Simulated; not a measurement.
Single-point calculation, with input and output: Zr$_{11}$GaO$_{24}$ (charge −1) (part 1 of 2)

The run: single-point calculation of Zr$_{11}$GaO$_{24}$ (defect cell, 36 atoms in the cell, total charge −1). Method and program: DFT PBE, scalar-relativistic, plane waves, PAW, spin-polarised.

The structure derives from an entry of the Crystallography Open Database. Figures and captions count atoms from 1; the log counts them from 0 in places.

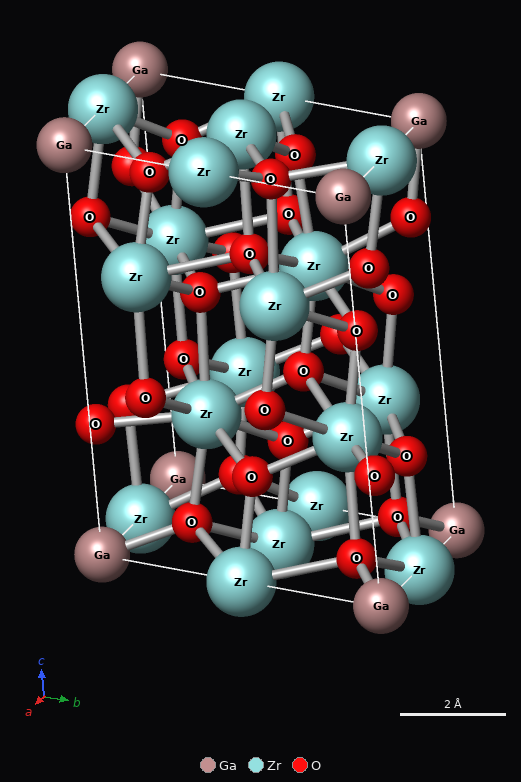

Fig. 1: The input geometry (ball-and-stick view of the cell of the calculation, seen slightly off an axis). An atom can appear more than once, as a periodic image.

The input:
```yaml
crystal:
  lattice:
    - [-5.07, 5.07, 0.0]
    - [0.0, 5.07, 5.07]
    - [2.535, 7.605, -5.07]
  atoms:
    - { symbol: Ga, position: [-0.0018494923, 0.0008464432, 0.0022426114], spin: 0.2 }
    - { symbol: Zr, position: [0.6713645993, 0.3302912111, 0.3264108027] }
    - { symbol: Zr, position: [0.3305601949, 0.6703929594, 0.6679161527] }
    - { symbol: Zr, position: [0.4994712219, 0.5003514113, -0.0009260081] }
    - { symbol: Zr, position: [0.1677494733, 0.8349058619, 0.3320864214] }
    - { symbol: Zr, position: [0.8276497749, 0.1669126673, 0.6690935058] }
    - { symbol: Zr, position: [0.0005076786, 0.5003747282, -0.0009253523] }
    - { symbol: Zr, position: [0.6646767968, 0.8349070092, 0.3320918624] }
    - { symbol: Zr, position: [0.3357710222, 0.1669155638, 0.6690970586] }
    - { symbol: Zr, position: [0.4989591847, 0.0031127704, -0.0015871565] }
    - { symbol: Zr, position: [0.1658435032, 0.3317119227, 0.3360235675] }
    - { symbol: Zr, position: [0.8357717811, 0.6646264499, 0.6632420527] }
    - { symbol: O, position: [0.815839261, 0.2850085338, 0.0828017364], spin: 0.2 }
    - { symbol: O, position: [0.4654757911, 0.6368764784, 0.4316319083] }
    - { symbol: O, position: [0.1189481581, -0.0244174899, 0.7860377896], spin: -0.11 }
    - { symbol: O, position: [0.256385834, 0.8703810724, 0.0666047798], spin: -0.08 }
    - { symbol: O, position: [0.9543174997, 0.198591064, 0.4019979354] }
    - { symbol: O, position: [0.6263363335, 0.5292719521, 0.734979716] }
    - { symbol: O, position: [0.8060659496, 0.870344563, 0.06658982], spin: -0.07 }
    - { symbol: O, position: [0.4445163957, 0.1985947998, 0.4020116835] }
    - { symbol: O, position: [0.1088383383, 0.5292844514, 0.7349744934] }
    - { symbol: O, position: [0.2893042505, 0.3138013311, 0.1070396193] }
    - { symbol: O, position: [0.9677586714, 0.6343369665, 0.4296371772] }
    - { symbol: O, position: [0.6401391482, -0.0371595932, 0.7563447533] }
    - { symbol: O, position: [0.3923428919, -0.0366465506, 0.2513986855] }
    - { symbol: O, position: [0.0524853606, 0.2930994744, 0.6013607632], spin: -0.05 }
    - { symbol: O, position: [0.6996253707, 0.6537259283, 0.9464282646] }
    - { symbol: O, position: [0.8534428239, 0.5315652533, 0.2325940096] }
    - { symbol: O, position: [0.5210980942, 0.8639751493, 0.569630553] }
    - { symbol: O, position: [0.2324864815, 0.202699323, 0.8994747823], spin: -0.07 }
    - { symbol: O, position: [0.3818676501, 0.5315604522, 0.2325869617] }
    - { symbol: O, position: [0.0447668588, 0.8639940499, 0.5696275438] }
    - { symbol: O, position: [0.6647886915, 0.2026874838, 0.8994783868], spin: -0.07 }
    - { symbol: O, position: [0.8627114563, -0.0190912518, 0.2930922632], spin: 0.2 }
    - { symbol: O, position: [0.5453281432, 0.3109541884, 0.5978253645] }
    - { symbol: O, position: [0.2365744682, 0.6112008116, 0.9150804533], spin: -0.15 }
magnetization:
  spin_polarized: true
total_charge: -1
basis:
  ecutwfc: 420
  fft_grid_basis: typed
kpoints:
  mp_grid: { grid: [2, 2, 2] }
hamiltonian:
  xc: pbe
  pseudopotentials: { kind: paw }
scf:
  occupations: { method: gaussian, width: 0.05 }
output:
  forces: true
  stress: false
  eigenvalues: true
  bader: true
  write_density: true
  volumetric_format: npy
  populations: true
```

Hardware: 4 threads of Intel Xeon (Granite Rapids), 16 GiB of memory available, shared host.

Launch command:
```bash
dft run input.yaml --threads 4 --pin off --max-ram 10240MiB --backend cpu --events-out ev --progress --plain --runs-dir out
```

Output:
```
Engine: dft, x86_64-unknown-linux-gnu
Pseudopotentials: kind: paw
Pseudopotential: Ga, paw, valence charge 13, recommended cutoff 420 eV (normal), Ga.paw
Pseudopotential: Zr, paw, valence charge 12, recommended cutoff 420 eV (normal), Zr.paw
Pseudopotential: O, paw, valence charge 6, recommended cutoff 420 eV (normal), O.paw
Functional definition: PBE
  parameter kappa = 0.804
  parameter beta = 0.06672455060314922
  exchange = pbe_x(kappa = kappa, mu = beta*pi^2/3)
  correlation = pbe_c(beta = beta)
Crystal: 36 atoms, lattice volume = 390.972 Å³
Basis set: ecut = 420 eV, 7567 PW (Γ), exchange–correlation on 96×96×128 points (8 copies of the dense FFT grid, shifted against one another)
Bands: 182, of which v1, the nominal top of the filled ones, is band 145 counted from 1 (144 counted from 0)
Symmetry: 1 space group operations
Space group: P1 (ITA 1), of the structure as read, at distance tolerance 7.3e-5 Å
Magnetic group: BNS 1.1 (UNI 1), of the structure as read, at distance tolerance 7.3e-5 Å
k-points: 8
Non-local potential: Ga, projectors of the file, l = 0: 2, l = 1: 2, l = 2: 3, l = 3: 1
Non-local potential: Zr, projectors of the file, l = 0: 3, l = 1: 2, l = 2: 2, l = 3: 2
Non-local potential: O, projectors of the file, l = 0: 2, l = 1: 2, l = 2: 1
PAW form: soft (Blöchl's): semilocal exchange-correlation on the pseudo side does not see the compensation charge
PAW one-centre angular grid: Ga, 590 points (default); XC on 64 Gauss nodes
PAW one-centre angular grid: Zr, 590 points (default); XC on 64 Gauss nodes
PAW one-centre angular grid: O, 110 points (default); XC on 64 Gauss nodes
Initial density: superposition of atomic densities (chi_scale 0.1, normalization cell, long waves kept (reshape's long-wave potential 0.15 eV rms))
Starting moments: Σ|m| = 1.2 μB on 10 of 36 sites
Starting magnetic order: compensated ferrimagnet; no operation exchanges its spin sublattices
Initial wavefunctions: pseudopotential atomic-orbital guess
Functional: x = pbe(κ = 0.804, μ = 0.2195149727645171), c = pbe(β = 0.06672455060314922)
SCF iter   1: F=—  HF=-63447.527820 eV  |F-HF|=—  |Δ(HF+E_count)|=         —  Δρ=3.26e-2 (↑3.25e-2 ↓3.26e-2)  dr2=2.10e1  dr2_m=9.01e-2  M=0.000 μB ∫|m|=0.169 μB  β_m=0.30  ethr=3.10e-3  ⟨swp⟩=5.1  Hψ=10896  notcnv=0  defer=103
Mixer restart at iter 1: flushing history
preconditioner: auto → Resta (q_TF=auto, 2.596 Å⁻¹)  ε∞=4.4  [insulator: Δε(μ)=1.402 eV  Ē_g=16.569 eV  σ=0.050 eV  W_gap=1.00  n_scr=108 (ndim 8)  ℏωp=30.7 eV  f_vac=0.000  D(μ)=0.00/eV (n_scr^D=0)  ε∞_Penn≈4.4]
spin=Collinear: Resta preconditioning applied to the charge; magnetization (m = ρ↑ − ρ↓) channel mixes plain (no charge-response kernel on spin).
SCF iter   2: F=—  HF=-63449.576649 eV  |F-HF|=—  |Δ(HF+E_count)|=    2.05e0  Δρ=2.10e-2 (↑2.10e-2 ↓2.07e-2)  dr2=6.72e0  dr2_m=4.96e-2  M=0.000 μB ∫|m|=0.129 μB  β_m=0.46  ethr=3.10e-3  ⟨swp⟩=3.0  Hψ=4662  notcnv=0  defer=480
SCF iter   3: F=—  HF=-63463.135636 eV  |F-HF|=—  |Δ(HF+E_count)|=    1.36e1  Δρ=1.09e-2 (↑1.09e-2 ↓1.07e-2)  dr2=1.61e0  dr2_m=9.26e-3  M=0.000 μB ∫|m|=0.072 μB  β_m=0.67  ethr=2.32e-3  ⟨swp⟩=2.2  Hψ=4457  notcnv=0  defer=474
SCF iter   4: F=—  HF=-63466.736624 eV  |F-HF|=—  |Δ(HF+E_count)|=    3.60e0  Δρ=3.73e-3 (↑3.67e-3 ↓3.73e-3)  dr2=1.79e-1  dr2_m=1.56e-4  M=0.000 μB ∫|m|=0.016 μB  β_m=0.81  ethr=5.54e-4  ⟨swp⟩=2.2  Hψ=4887  notcnv=0  defer=470
SCF iter   5: F=—  HF=-63466.782083 eV  |F-HF|=—  |Δ(HF+E_count)|=   4.55e-2  Δρ=2.29e-3 (↑2.29e-3 ↓2.28e-3)  dr2=7.62e-2  dr2_m=7.51e-6  M=0.000 μB ∫|m|=0.004 μB  β_m=0.70  ethr=6.18e-5  ⟨swp⟩=2.1  Hψ=4706  notcnv=0  defer=472
SCF iter   6: F=—  HF=-63466.765282 eV  |F-HF|=—  |Δ(HF+E_count)|=   1.68e-2  Δρ=5.74e-4 (↑5.74e-4 ↓5.71e-4)  dr2=4.64e-3  dr2_m=3.70e-6  M=0.000 μB ∫|m|=0.001 μB  β_m=0.83  ethr=2.63e-5  ⟨swp⟩=2.0  Hψ=4586  notcnv=0  defer=472
SCF iter   7: F=—  HF=-63466.774712 eV  |F-HF|=—  |Δ(HF+E_count)|=   9.43e-3  Δρ=3.25e-4 (↑3.23e-4 ↓3.25e-4)  dr2=1.77e-3  dr2_m=4.56e-7  M=0.000 μB ∫|m|=0.001 μB  β_m=0.79  ethr=1.60e-6  ⟨swp⟩=2.0  Hψ=4284  notcnv=0  defer=472
SCF iter   8: F=—  HF=-63466.775518 eV  |F-HF|=—  |Δ(HF+E_count)|=   8.06e-4  Δρ=1.23e-4 (↑1.22e-4 ↓1.23e-4)  dr2=2.32e-4  dr2_m=8.39e-8  M=0.000 μB ∫|m|=0.000 μB  β_m=0.75  ethr=6.11e-7  ⟨swp⟩=2.0  Hψ=4358  notcnv=0  defer=472
SCF iter   9: F=—  HF=-63466.775550 eV  |F-HF|=—  |Δ(HF+E_count)|=   3.14e-5  Δρ=3.35e-5 (↑3.35e-5 ↓3.33e-5)  dr2=1.31e-5  dr2_m=1.87e-8  M=0.000 μB ∫|m|=0.000 μB  β_m=0.85  ethr=8.00e-8  ⟨swp⟩=2.0  Hψ=4416  notcnv=0  defer=472
SCF iter  10: F=—  HF=-63466.775944 eV  |F-HF|=—  |Δ(HF+E_count)|=   3.94e-4  Δρ=1.74e-5 (↑1.74e-5 ↓1.74e-5)  dr2=3.48e-6  dr2_m=8.52e-10  M=0.000 μB ∫|m|=0.000 μB  β_m=0.77  ethr=4.51e-9  ⟨swp⟩=2.0  Hψ=5232  notcnv=0  defer=472
SCF iter  11: F=—  HF=-63466.775945 eV  |F-HF|=—  |Δ(HF+E_count)|=   1.00e-6  Δρ=9.87e-6 (↑9.87e-6 ↓9.81e-6)  dr2=1.18e-6  dr2_m=7.73e-10  M=0.000 μB ∫|m|=0.000 μB  β_m=0.67  ethr=1.20e-9  ⟨swp⟩=2.0  Hψ=4524  notcnv=0  defer=472
SCF iter  12: F=—  HF=-63466.775945 eV  |F-HF|=—  |Δ(HF+E_count)|=   2.89e-7  Δρ=3.44e-6 (↑3.44e-6 ↓3.39e-6)  dr2=1.59e-7  dr2_m=1.71e-10  M=0.000 μB ∫|m|=0.000 μB  β_m=0.81  ethr=4.08e-10  ⟨swp⟩=2.0  Hψ=4178  notcnv=0  defer=472
SCF iter  13: F=-63466.775946 eV  HF=-63466.775946 eV  |F-HF|=1.75e-8  |Δ(HF+E_count)|=   1.24e-7  Δρ=1.52e-6 (↑1.52e-6 ↓1.52e-6)  dr2=3.33e-8  dr2_m=1.22e-11  M=0.000 μB ∫|m|=0.000 μB  ethr=3.45e-11  ⟨swp⟩=10.4  Hψ=12959  notcnv=0
SCF 1 converged in 13 iterations: F = -63466.775946 eV  dr2 = 3.33e-8
  greatest PAW one-centre occupation: 0.996 electrons in one spin orbital (limit 2), on the Ga atom at site 0 (counted from 0), in its partial waves of l = 2
```

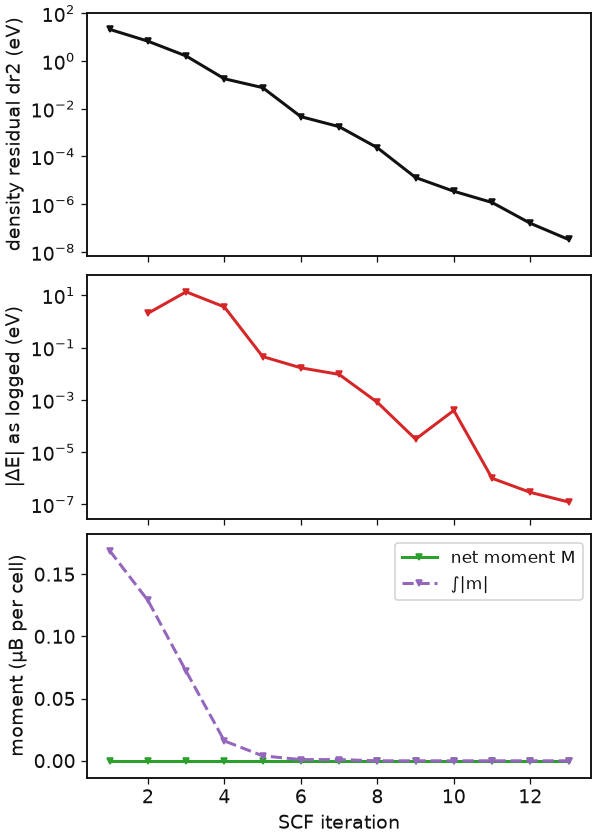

Fig. 2: Convergence of the self-consistent field: density residual dr2, size of the energy change and magnetic moment against the SCF iteration. The residual falls at every step. The net moment stays at 0.0 μB per cell, and ∫|m| falls to zero.

```
WARN: the starting moments were not kept: the SCF closed with an absolute magnetisation of 4.9e-6 μB, where they sum to 1.2 μB in size (10 sites). That is at most 0.1 of that sum. Measured as dr2_m measures the in/out step, that magnetisation stands 2.1e-12 eV from none, at or under the dr2_threshold of 1.0e-7 eV: it is no larger than a step whose dr2_m would equal this threshold. The system may hold no moment; this SCF shows only that its start led to no more than that. To try another start: raise the starting moments (crystal.atoms[].spin, magnetization.per_species, magnetization.initial_magnetization, or on a non-collinear deck that types none of these the spinor_matrix: blocks that start its atoms; where the total moment is fixed, keep their sum and leave initial_magnetization as it is; typed ones take the place of any that the run laid by itself, positive ones on a crystal's lanthanoids without a Hubbard term where scf.initial_density.shell_occupations: [] is typed) or, if the notice of its spin-set hold's release reads "site moments contracting" or "site moments show no strong build", lengthen the hold (scf.mixing.spin_hold: { on: { confirm: 4 } }). Each may lead to a state that holds a moment. A second SCF, from the converged charge density, with the starting moments and any scf.initial_density.shell_occupations laid on it anew, would have followed, and was not run: the deck does not ask for one (magnetization.retry_lost_moments is false, the default). To let it run, set magnetization.retry_lost_moments: true and run the deck again, where that key's refused combinations let it; where memory then withholds it, that run's warning says so.
SCF converged after 13 iterations
Magnetization: 0.0000 μB (145.0000 up, 145.0000 down)
Absolute magnetization: 0.0000 μB (∫|ρ↑−ρ↓|, with the PAW one-centre terms)
Spin contamination: 0.0000 ħ² per cell (⟨S²⟩ above its minimum at these occupations)
Per-site moments (μB) at R_I (Å): [(-1.8844966906889388e-8, 0.7807401695471194), (5.299085376923439e-8, 0.870127569804075), (-4.369624156567464e-8, 0.8602030662568432), (-3.882371563869314e-8, 0.84711147614497), (2.6244326821783442e-8, 0.84455112478247), (-3.268797442386406e-8, 0.8441624254634948), (-3.82074490199149e-8, 0.8471281517363276), (2.7296780720325767e-8, 0.8445585299708521), (-3.215559250009194e-8, 0.8441439014412396), (-5.048724649808046e-8, 0.882906289791065), (-2.8617834637323507e-9, 0.8307317694152203), (-6.273841965162301e-9, 0.834763474427155), (-4.7497702267748054e-7, 0.7841721024378288), (1.4288091682285037e-8, 0.8602030662568432), (3.3725560583941646e-7, 0.7858422820672026), (2.531926020404052e-7, 0.780771395305168), (7.879348528372054e-9, 0.8359926715604382), (1.1612163015580548e-8, 0.834763474427155), (2.2655576195660467e-7, 0.7807401695471194), (5.238051804440362e-9, 0.8360264479780799), (1.187746068570691e-8, 0.8347895766508581), (5.724014757415963e-9, 0.8307317694152203), (1.4318377342769429e-8, 0.8460727335337176), (9.380948894402107e-9, 0.8349844114221291), (2.346294181088567e-9, 0.856555131475066), (1.0730505424734571e-7, 0.8539958621250175), (1.916556772688781e-8, 0.8600597893127127), (5.66329139409474e-9, 0.8507705104821622), (5.615660375728567e-9, 0.8568111423905883), (1.4782708533800663e-7, 0.8441439014412396), (7.735173385918289e-9, 0.8507591431181063), (9.267124416669381e-9, 0.8567676110526967), (1.4843009221848162e-7, 0.8441624254634948), (-3.985081554743701e-7, 0.84455112478247), (1.323527385816819e-8, 0.8554909328933874), (3.2140197206736174e-7, 0.84711147614497)]
Free energy (F): -63466.775946 eV
Harris-Foulkes:  -63466.775946 eV  (|F-HF|=1.75e-8)
Internal energy: -63466.775946 eV  (E = F + TS)
E sigma→0 (E₀):  -63466.775946 eV
Fermi energy:    13.591798 eV
--- Per-component energies (eV) ---
  E_band       = -666.306137
  E_kinetic    = 8080.275271
  E_local      = -15059.188199  (includes V_loc(G=0)·N_el)
  E_nonlocal   = 2419.730198
  E_hartree    = 5262.979805
  E_xc         = -3663.463132
  E_vxc        = -4478.223778  (∫ρ·V_xc dr)
  E_paw        = -38277.797527  (= ΣΔE_a)
  E_vpaw       = -2154.920562  (= ΣTr[D̂ρ^β])
  E_aug_tail   = 0.059905  (compensation charges beyond the density's cutoff)
  E_ewald      = -22229.372266
  E_smearing   = -0.000000  (= −TS)
  E_closure    = 0.000000  (closes the sum)
  E_deformation_potential = -21.362842  (in the stress; not in F)
  Σ components = -63466.775946   (vs F -63466.775946, Δ=0.00e0)
--- Forces (eV/Å), atoms counted from 1 ---
  atom   1  Ga    -0.31772024    -0.31455792    -0.05866463
  atom   2  Zr    -0.10510422    -0.10528636     0.14629316
  atom   3  Zr     0.67802284     0.67825944    -0.27196594
  atom   4  Zr     0.35933859    -0.62308667     0.24724942
  atom   5  Zr    -0.21969987    -0.20765141     0.15757262
  atom   6  Zr     0.02456898     0.60050568    -0.35014482
  atom   7  Zr    -0.62463350     0.35801857     0.24505855
  atom   8  Zr    -0.20731979    -0.21886569     0.15694304
  atom   9  Zr     0.60100129     0.02464962    -0.35116030
  atom  10  Zr     0.07567200     0.07217025     0.14694020
  atom  11  Zr    -0.08444378    -0.08346031     0.08328633
  atom  12  Zr     0.02415546     0.02481757    -0.16783348
  atom  13  O      0.17964422     0.17770643    -0.09935994
  atom  14  O     -0.05580168    -0.05592536     0.06220317
  atom  15  O     -0.19934822    -0.20137450     0.35996502
  atom  16  O      0.01962118     0.29151977    -0.20277868
  atom  17  O     -0.00861289    -0.01589363    -0.01602144
  atom  18  O     -0.18234612     0.02049974     0.13723522
  atom  19  O      0.29141838     0.02073577    -0.20156540
  atom  20  O     -0.01616267    -0.00926124    -0.01524049
  atom  21  O      0.02077421    -0.18229035     0.13737851
  atom  22  O      0.16698016     0.16724944    -0.24192281
  atom  23  O     -0.01295160    -0.01353435     0.06504712
  atom  24  O     -0.13006842    -0.13013494    -0.00023203
  atom  25  O      0.08511797     0.08537764    -0.11504659
  atom  26  O     -0.05964571    -0.06022987     0.30130138
  atom  27  O     -0.03961635    -0.03897870     0.07392249
  atom  28  O      0.16129584     0.07851060    -0.19090362
  atom  29  O     -0.11474082    -0.03933662     0.01562329
  atom  30  O     -0.14601009    -0.07270303     0.18537394
  atom  31  O      0.07851483     0.16124574    -0.19078519
  atom  32  O     -0.03891350    -0.11485654     0.01524499
  atom  33  O     -0.07434540    -0.14491219     0.18423817
  atom  34  O      0.09942114     0.09854987    -0.00410431
  atom  35  O     -0.07629689    -0.07570053     0.01470520
  atom  36  O     -0.15176346    -0.15176923    -0.25786789
  max |Σ_I F_I| component: 1.58e-5 eV/Å
```

Cost: the run behind this (36 atoms in its input) needed 93 s of wall time on 4 threads of Intel Xeon 6975P-C (Granite Rapids). The machine was shared, so the time is rough. The program was a development build.
